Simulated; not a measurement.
# BiTe: geometry relaxation (part 1 of 2)

BiTe (P-3m1, 12 atoms in the cell), computed with DFT, PBE, plane-wave PAW, default files, scalar-relativistic, frozen cores, no spin polarisation.

Its volume is 1.04 times that of the source entry. It belongs to a series of runs on one base structure; here: volume scaled by 1.04, ions relaxed.

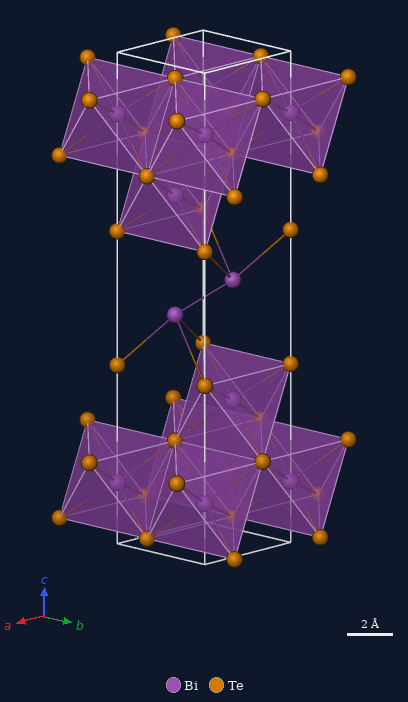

*The structure as given in the input (polyhedral view of the cell of the calculation, seen at an oblique angle; polyhedra are completed across the faces of the cell).*

### The input
```yaml
crystal:
  lattice:
    - [4.4801889817, 0.0, 0.0]
    - [-2.2400944908, 3.8799574719, 0.0]
    - [0.0, 0.0, 24.3664836619]
  atoms:
    - { symbol: Bi, position: [0.0, 0.0, 0.1247650301] }
    - { symbol: Bi, position: [0.0, 0.0, 0.8752349699] }
    - { symbol: Bi, position: [0.3333333333, 0.6666666667, 0.2916185139] }
    - { symbol: Bi, position: [0.6666666667, 0.3333333333, 0.7083814861] }
    - { symbol: Bi, position: [0.6666666667, 0.3333333333, 0.4649501255] }
    - { symbol: Bi, position: [0.3333333333, 0.6666666667, 0.5350498745] }
    - { symbol: Te, position: [0.3333333333, 0.6666666667, 0.0535933258] }
    - { symbol: Te, position: [0.6666666667, 0.3333333333, 0.9464066742] }
    - { symbol: Te, position: [0.6666666667, 0.3333333333, 0.2087189294] }
    - { symbol: Te, position: [0.3333333333, 0.6666666667, 0.7912810706] }
    - { symbol: Te, position: [0.0, 0.0, 0.3636049667] }
    - { symbol: Te, position: [0.0, 0.0, 0.6363950333] }
kpoints:
  mp_grid: { grid: [11, 11, 2] }
scf:
  occupations: { method: fermi_dirac, width: 0.05 }
hamiltonian:
  xc: pbe
  pseudopotentials: { kind: paw, frozen_core: stored }
output:
  forces: true
  stress: true
  populations: true
  efg: { quadrupole_moments_barn: { Bi: -0.516 } }
relax:
  f_tol: 0.02
  max_steps: 60
```

Command:
```bash
dft run input.yaml --threads 4 --pin off --max-ram 8192MiB --backend cpu --events-out ev --progress --plain --runs-dir out
```

### What the program printed
```
Warning: output.stress: scf.convergence.dr2_threshold = 1e-7 eV (the SCF's general default) is looser than the 1.2e-9 eV advised for a printed stress (1e-10 eV for each atom of the cell: 12). What an SCF threshold leaves in a stress goes as its square root, and in the free energy as the threshold itself, and one threshold admits the most on a small cell: of the crystals measured, under no hybrid functional and no lock of the moments, on runs that ended without the residual-converged pass, on stresses that held no estimate of that error, the worst erred by over 100 MPa in a component at 1e-7 eV an atom and by under 5 at 1e-10. Every solve of this run answers to scf.convergence.dr2_threshold, and the tensor of one is reported: a single SCF on the reported geometry and on this run's grids (its basis.xc_grid and basis.ecutrho_ratio typed), with scf.convergence.dr2_threshold at 1.2e-9 eV or tighter, prints it and tightens no other solve. Else set scf.convergence.dr2_threshold to 1.2e-9 eV or tighter. The threshold is an SCF's pass mark: one that does not reach it within its budget of iterations ends unconverged, or closes short of it on a stop that the run arms, and scf.convergence.dr2_threshold's page says what that costs each kind of run
Te, Bi: output.efg is read without spin–orbit coupling, which moves field gradients at and beside such atoms by some per cent and up to a factor of two; PAW files take it under magnetization.noncollinear and magnetization.spin_orbit
Engine: dft, x86_64-unknown-linux-gnu
Pseudopotentials: kind: paw
Pseudopotential: Bi, paw, valence charge 15, recommended cutoff 420 eV (normal), Bi.paw
Pseudopotential: Te, paw, valence charge 16, recommended cutoff 420 eV (normal), Te.paw
Functional definition: PBE
  parameter kappa = 0.804
  parameter beta = 0.06672455060314922
  exchange = pbe_x(kappa = kappa, mu = beta*pi^2/3)
  correlation = pbe_c(beta = beta)
Crystal: 12 atoms, lattice volume = 423.561 Å³
Basis set: ecut = 420 eV, 8307 PW (Γ), exchange–correlation on 60×60×360 points (8 copies of the dense FFT grid, shifted against one another)
Bands: 112, of which v1, the nominal top of the filled ones, is band 93 counted from 1 (92 counted from 0)
Symmetry: 12 space group operations
Space group: P-3m1 (ITA 164), of the structure as read, at distance tolerance 7.5e-5 Å
k-points: 32 of 242
Non-local potential: Bi, projectors of the file, l = 0: 2, l = 1: 2, l = 2: 2, l = 3: 2
Non-local potential: Te, projectors of the file, l = 0: 2, l = 1: 2, l = 2: 2, l = 3: 2
PAW form: soft (Blöchl's): semilocal exchange-correlation on the pseudo side does not see the compensation charge
PAW one-centre angular grid: Bi, 590 points (default); XC on 64 Gauss nodes
PAW one-centre angular grid: Te, 590 points (default); XC on 64 Gauss nodes
Initial density: superposition of atomic densities (neutral atoms: chi_scale 0, normalization atom), corrected by the library's trained network
Initial wavefunctions: pseudopotential atomic-orbital guess
Functional: x = pbe(κ = 0.804, μ = 0.2195149727645171), c = pbe(β = 0.06672455060314922)
SCF iter   1: F=—  HF=-116261.429154 eV  |F-HF|=—  |Δ(HF+E_count)|=         —  Δρ=1.41e-3  dr2=2.98e-1  ethr=1.77e-3  ⟨swp⟩=6.2  Hψ=13854  notcnv=0  defer=53
preconditioner: auto → LDOS  [insulator: Δε(μ)=0.175 eV  Ē_g=8.219 eV  σ=0.050 eV  W_gap=0.59  n_scr=96 (ndim 8)  ℏωp=14.7 eV  f_vac=0.016  D(μ)=0.18/eV (n_scr^D=2)  ε∞_Penn≈4.2  β→1.0]
SCF iter   2: F=—  HF=-116263.255639 eV  |F-HF|=—  |Δ(HF+E_count)|=    1.83e0  Δρ=1.59e-2  dr2=8.48e1  ethr=1.60e-4  ⟨swp⟩=4.4  Hψ=7348  notcnv=0  defer=225
SCF iter   3: F=—  HF=-116261.411659 eV  |F-HF|=—  |Δ(HF+E_count)|=    1.84e0  Δρ=9.79e-4  dr2=7.03e-2  ethr=1.60e-4  ⟨swp⟩=4.0  Hψ=6806  notcnv=0  defer=203
SCF iter   4: F=—  HF=-116261.409288 eV  |F-HF|=—  |Δ(HF+E_count)|=   2.37e-3  Δρ=5.07e-4  dr2=3.58e-2  ethr=3.78e-5  ⟨swp⟩=1.2  Hψ=4137  notcnv=0  defer=198
SCF iter   5: F=—  HF=-116261.409194 eV  |F-HF|=—  |Δ(HF+E_count)|=   9.46e-5  Δρ=5.21e-4  dr2=2.19e-2  ethr=1.93e-5  ⟨swp⟩=2.0  Hψ=3795  notcnv=0  defer=198
SCF iter   6: F=—  HF=-116261.407431 eV  |F-HF|=—  |Δ(HF+E_count)|=   1.76e-3  Δρ=1.27e-4  dr2=1.00e-3  ethr=1.18e-5  ⟨swp⟩=1.9  Hψ=3521  notcnv=0  defer=198
SCF iter   7: F=—  HF=-116261.407684 eV  |F-HF|=—  |Δ(HF+E_count)|=   2.54e-4  Δρ=6.74e-5  dr2=9.19e-5  ethr=5.39e-7  ⟨swp⟩=2.0  Hψ=3778  notcnv=0  defer=197
SCF iter   8: F=-116261.407671 eV  HF=-116261.407674 eV  |F-HF|=2.98e-6  |Δ(HF+E_count)|=   1.07e-5  Δρ=2.83e-5  dr2=6.21e-6  ethr=5.38e-9  ⟨swp⟩=4.0  Hψ=12968  notcnv=0
SCF 1 converged in 8 iterations: F = -116261.407671 eV  dr2 = 6.21e-6
  greatest PAW one-centre occupation: 0.998 electrons in one spin orbital (limit 2), on the Te atom at site 7 (counted from 0), in its partial waves of l = 2
relax step   1: F+E_penalty+E_count = -116261.40767068 eV  Δ(F+E_penalty+E_count) = +0.000e0 eV  max|allowed force component| = 2.279e-1 eV/Å  Δτ_max = 0.0000 Å  (8 SCF iters, dr2 threshold 1.00e-5 eV, accepted)
Initial density: handed on by an earlier stage of this run
Initial wavefunctions: those handed on with the density
iter 1 solved again at ethr=2.97e-6 eV; its pass at ethr=3.10e-3 eV (dr2=5.53e-3 eV) is discarded
SCF iter   1: F=—  HF=-116261.431537 eV  |F-HF|=—  |Δ(HF+E_count)|=         —  Δρ=1.08e-3  dr2=5.74e-3  ethr=2.97e-6  ⟨swp⟩=3.0  Hψ=11669  notcnv=0  defer=216
preconditioner: auto → LDOS  [metal: Δε(μ)=0.064 eV  Ē_g=8.268 eV  σ=0.050 eV  W_gap=0.31  n_scr=96 (ndim 8)  ℏωp=14.7 eV  f_vac=0.017  D(μ)=0.36/eV (n_scr^D=2)  β→1.0]
SCF iter   2: F=—  HF=-116261.435025 eV  |F-HF|=—  |Δ(HF+E_count)|=   3.49e-3  Δρ=8.99e-4  dr2=5.02e-2  ethr=2.97e-6  ⟨swp⟩=3.0  Hψ=6696  notcnv=0  defer=216  recentre
SCF iter   3: F=—  HF=-116261.431880 eV  |F-HF|=—  |Δ(HF+E_count)|=   3.14e-3  Δρ=6.38e-4  dr2=2.46e-2  ethr=2.97e-6  ⟨swp⟩=2.2  Hψ=6145  notcnv=0  defer=216
SCF iter   4: F=—  HF=-116261.430562 eV  |F-HF|=—  |Δ(HF+E_count)|=   1.32e-3  Δρ=1.99e-4  dr2=1.93e-3  ethr=2.97e-6  ⟨swp⟩=2.0  Hψ=3916  notcnv=0  defer=216
SCF iter   5: F=—  HF=-116261.430862 eV  |F-HF|=—  |Δ(HF+E_count)|=   3.00e-4  Δρ=1.30e-4  dr2=1.02e-3  ethr=1.04e-6  ⟨swp⟩=1.1  Hψ=3670  notcnv=0  defer=216
SCF iter   6: F=—  HF=-116261.430807 eV  |F-HF|=—  |Δ(HF+E_count)|=   5.50e-5  Δρ=6.42e-5  dr2=9.34e-5  ethr=5.50e-7  ⟨swp⟩=1.3  Hψ=3377  notcnv=0  defer=216
SCF iter   7: F=—  HF=-116261.430805 eV  |F-HF|=—  |Δ(HF+E_count)|=   2.46e-6  Δρ=2.18e-5  dr2=6.86e-6  ethr=5.02e-8  ⟨swp⟩=1.9  Hψ=3476  notcnv=0  defer=216
SCF iter   8: F=-116261.430805 eV  HF=-116261.430805 eV  |F-HF|=8.03e-9  |Δ(HF+E_count)|=   1.24e-7  Δρ=5.17e-6  dr2=9.17e-8  ethr=1.74e-9  ⟨swp⟩=4.1  Hψ=11693  notcnv=0
SCF 2 converged in 8 iterations: F = -116261.430805 eV  dr2 = 9.17e-8
relax step   2: F+E_penalty+E_count = -116261.43080487 eV  Δ(F+E_penalty+E_count) = -2.313e-2 eV  max|allowed force component| = 9.324e-2 eV/Å  Δτ_max = 0.0560 Å  (8 SCF iters, dr2 threshold 3.25e-6 eV, accepted)
SCF iter   1: F=—  HF=-116261.433972 eV  |F-HF|=—  |Δ(HF+E_count)|=         —  Δρ=4.76e-4  dr2=6.33e-3  ethr=5.57e-6  ⟨swp⟩=5.0  Hψ=8365  notcnv=0  defer=225
preconditioner: auto → LDOS  [metal: Δε(μ)=0.071 eV  Ē_g=8.268 eV  σ=0.050 eV  W_gap=0.34  n_scr=96 (ndim 8)  ℏωp=14.7 eV  f_vac=0.018  D(μ)=0.34/eV (n_scr^D=2)  β→1.0]
SCF iter   2: F=—  HF=-116261.454207 eV  |F-HF|=—  |Δ(HF+E_count)|=   2.02e-2  Δρ=1.83e-3  dr2=2.15e-1  ethr=3.40e-6  ⟨swp⟩=2.9  Hψ=7104  notcnv=0  defer=228  recentre
SCF iter   3: F=—  HF=-116261.433541 eV  |F-HF|=—  |Δ(HF+E_count)|=   2.07e-2  Δρ=3.12e-4  dr2=2.92e-3  ethr=3.40e-6  ⟨swp⟩=2.8  Hψ=6393  notcnv=0  defer=228
SCF iter   4: F=—  HF=-116261.433461 eV  |F-HF|=—  |Δ(HF+E_count)|=   7.95e-5  Δρ=1.75e-4  dr2=3.98e-3  ethr=1.57e-6  ⟨swp⟩=2.0  Hψ=3794  notcnv=0  defer=228
SCF iter   5: F=—  HF=-116261.433317 eV  |F-HF|=—  |Δ(HF+E_count)|=   1.44e-4  Δρ=7.97e-5  dr2=9.65e-5  ethr=1.57e-6  ⟨swp⟩=1.1  Hψ=3358  notcnv=0  defer=228
SCF iter   6: F=—  HF=-116261.433630 eV  |F-HF|=—  |Δ(HF+E_count)|=   3.13e-4  Δρ=2.85e-5  dr2=3.00e-6  ethr=5.19e-8  ⟨swp⟩=1.0  Hψ=3552  notcnv=0  defer=223
SCF iter   7: F=—  HF=-116261.433630 eV  |F-HF|=—  |Δ(HF+E_count)|=   6.50e-7  Δρ=1.19e-5  dr2=8.99e-7  ethr=1.61e-9  ⟨swp⟩=2.0  Hψ=4211  notcnv=0  defer=223
SCF iter   8: F=-116261.433630 eV  HF=-116261.433630 eV  |F-HF|=1.66e-8  |Δ(HF+E_count)|=   2.53e-8  Δρ=4.20e-6  dr2=3.85e-8  ethr=2.92e-10  ⟨swp⟩=4.4  Hψ=11430  notcnv=0
SCF 3 converged in 8 iterations: F = -116261.433630 eV  dr2 = 3.85e-8
relax step   3: F+E_penalty+E_count = -116261.43363044 eV  Δ(F+E_penalty+E_count) = -2.826e-3 eV  max|allowed force component| = 1.625e-2 eV/Å  Δτ_max = 0.0237 Å  (8 SCF iters, dr2 threshold 5.43e-7 eV, accepted)
iter 1 solved again at ethr=2.07e-11 eV; its pass at ethr=3.10e-3 eV (dr2=3.86e-8 eV) is discarded
SCF iter   1: F=—  HF=-116261.433537 eV  |F-HF|=—  |Δ(HF+E_count)|=         —  Δρ=4.21e-6  dr2=3.87e-8  ethr=2.07e-11  ⟨swp⟩=1.2  Hψ=8707  notcnv=0  defer=223
SCF iter   2: F=—  HF=-116261.433630 eV  |F-HF|=—  |Δ(HF+E_count)|=   9.37e-5  Δρ=1.80e-6  dr2=1.33e-7  ethr=2.07e-11  ⟨swp⟩=4.1  Hψ=10918  notcnv=0
SCF iter   3: F=—  HF=-116261.433630 eV  |F-HF|=—  |Δ(HF+E_count)|=   3.13e-8  Δρ=2.57e-6  dr2=9.77e-7  ethr=2.07e-11  ⟨swp⟩=2.2  Hψ=6240  notcnv=0  defer=223  recentre
SCF iter   4: F=—  HF=-116261.433630 eV  |F-HF|=—  |Δ(HF+E_count)|=   4.00e-8  Δρ=8.34e-7  dr2=1.06e-7  ethr=2.07e-11  ⟨swp⟩=2.0  Hψ=4021  notcnv=0  defer=223
SCF iter   5: F=-116261.433630 eV  HF=-116261.433630 eV  |F-HF|=1.64e-9  |Δ(HF+E_count)|=   5.44e-9  Δρ=2.38e-7  dr2=1.92e-9  ethr=2.07e-11  ⟨swp⟩=2.8  Hψ=8692  notcnv=0
SCF 4 converged in 5 iterations: F = -116261.433630 eV  dr2 = 1.92e-9
relax step   4: F+E_penalty+E_count = -116261.43363044 eV  Δ(F+E_penalty+E_count) = -8.746e-9 eV  max|allowed force component| = 1.618e-2 eV/Å  Δτ_max = 0.0000 Å  (5 SCF iters, accepted)
```

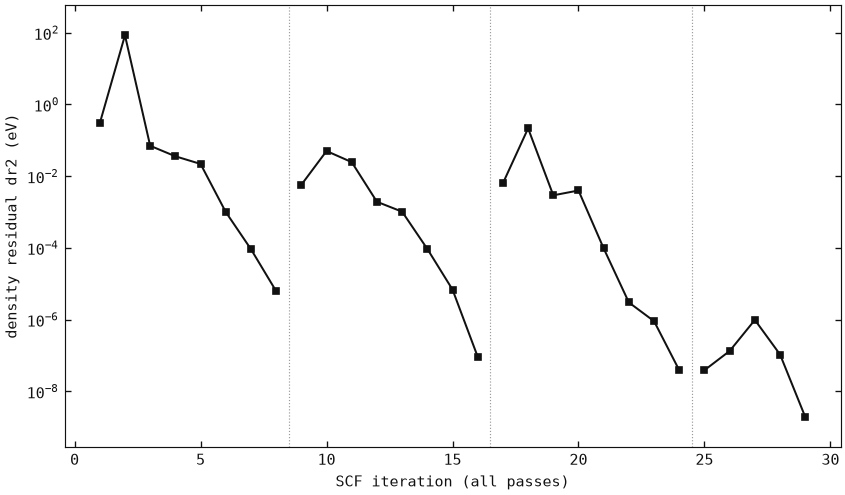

*Convergence of the self-consistent field: density residual dr2 against the SCF iteration. The dotted lines part the SCF passes of the relaxation: geometry steps, rejected trials and re-solves on a re-selected basis.*

The passes take 8, 8, 8 and 5 iterations.

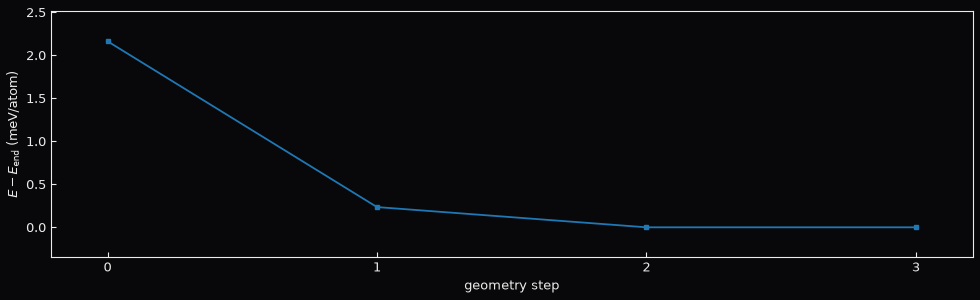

*Progress of the relaxation, step by step (the first geometry is step 0 here and step 1 in the log).*

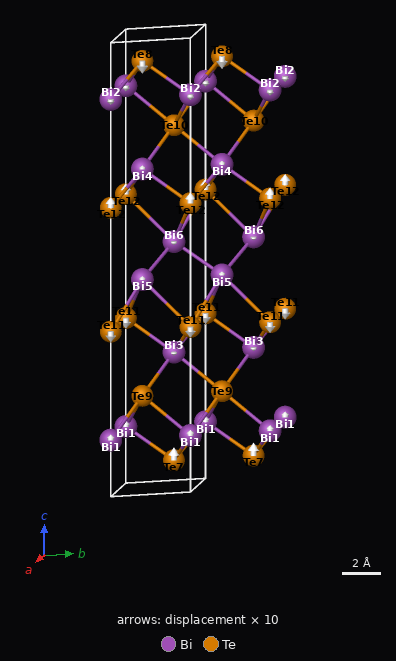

*The starting structure with the displacements as white arrows, magnified 10 times (ball-and-stick view of the cell of the calculation, repeated 1 × 2 × 1, seen slightly off an axis).*

Over 3 geometry steps the energy falls by 2.2 meV per atom. Largest force component: 0.23 eV/Å at the start, 0.016 eV/Å at the end. The largest moves, 0.070 Å, are those of Te7 and Te8. Largest moves by element: Te 0.070 Å, Bi 0.030 Å. The lattice vectors keep their values. Among the contacts that change: Bi5–Te11 3.576 → 3.630 Å, Bi3–Te11 3.125 → 3.104 Å, Bi1–Te7 3.114 → 3.093 Å, Bi5–Bi6 3.100 → 3.079 Å. The space group stays P-3m1 (No. 164). (Atoms are counted from 1 in the order of the input.)

```
NSCF: frozen V_eff on 32 k-points
the band table was solved once a step of the walk had ended and its energy, with any forces and stress, was formed, with the checks that follow a solve (16623 applications of the Hamiltonian). They found nothing against the state; the energy, forces and stress were not computed again (output.eigenvalues in the input reference)
SCF converged after 5 iterations
Free energy (F): -116261.433630 eV
Harris-Foulkes:  -116261.433630 eV  (|F-HF|=1.64e-9)
Internal energy: -116261.430026 eV  (E = F + TS)
E sigma→0 (E₀):  -116261.431828 eV
Entropy (-TS):   -0.003604 eV (-0.300 meV/atom)
Fermi energy:    9.085044 eV
--- Per-component energies (eV) ---
  E_band       = -2285.056555
  E_kinetic    = 2889.323354
  E_local      = -17370.383534  (includes V_loc(G=0)·N_el)
  E_nonlocal   = 1501.682972
  E_hartree    = 8089.240172
  E_xc         = -1653.099908
  E_vxc        = -1489.005479  (∫ρ·V_xc dr)
  E_paw        = -91951.298069  (= ΣΔE_a)
  E_vpaw       = -3995.149939  (= ΣTr[D̂ρ^β])
  E_aug_tail   = -0.003814  (compensation charges beyond the density's cutoff)
  E_ewald      = -17766.891198
  E_smearing   = -0.003604  (= −TS)
  E_closure    = -0.000000  (closes the sum)
  Σ components = -116261.433630   (vs F -116261.433630, Δ=0.00e0)
--- Forces (eV/Å), atoms counted from 1 ---
  atom   1  Bi     0.00000000     0.00000000    -0.01617506
  atom   2  Bi    -0.00000000    -0.00000000     0.01617506
  atom   3  Bi    -0.00000000    -0.00000000     0.00918910
  atom   4  Bi     0.00000000     0.00000000    -0.00918910
  atom   5  Bi    -0.00000000    -0.00000000     0.01588612
  atom   6  Bi     0.00000000     0.00000000    -0.01588612
  atom   7  Te    -0.00000000    -0.00000000     0.00915289
  atom   8  Te     0.00000000     0.00000000    -0.00915289
  atom   9  Te    -0.00000000    -0.00000000    -0.00285169
  atom  10  Te     0.00000000     0.00000000     0.00285169
  atom  11  Te     0.00000000     0.00000000     0.01521388
  atom  12  Te    -0.00000000    -0.00000000    -0.01521388
  max |Σ_I F_I| component: 1.61e-17 eV/Å
--- Stress (GPa, compression-positive) ---
        0.488124       0.000000      -0.000000
        0.000000       0.488124       0.000000
       -0.000000       0.000000       0.758198
  P = ⅓ Tr σ = 0.5781 GPa (5.781 kbar)
```

Cost: the run behind this (12 atoms in its input) took 49 s of wall time on 4 threads of AMD EPYC 9R14 (Zen 4), with a peak memory of 2.1 GiB. The host was shared with other jobs. The program was a development build.
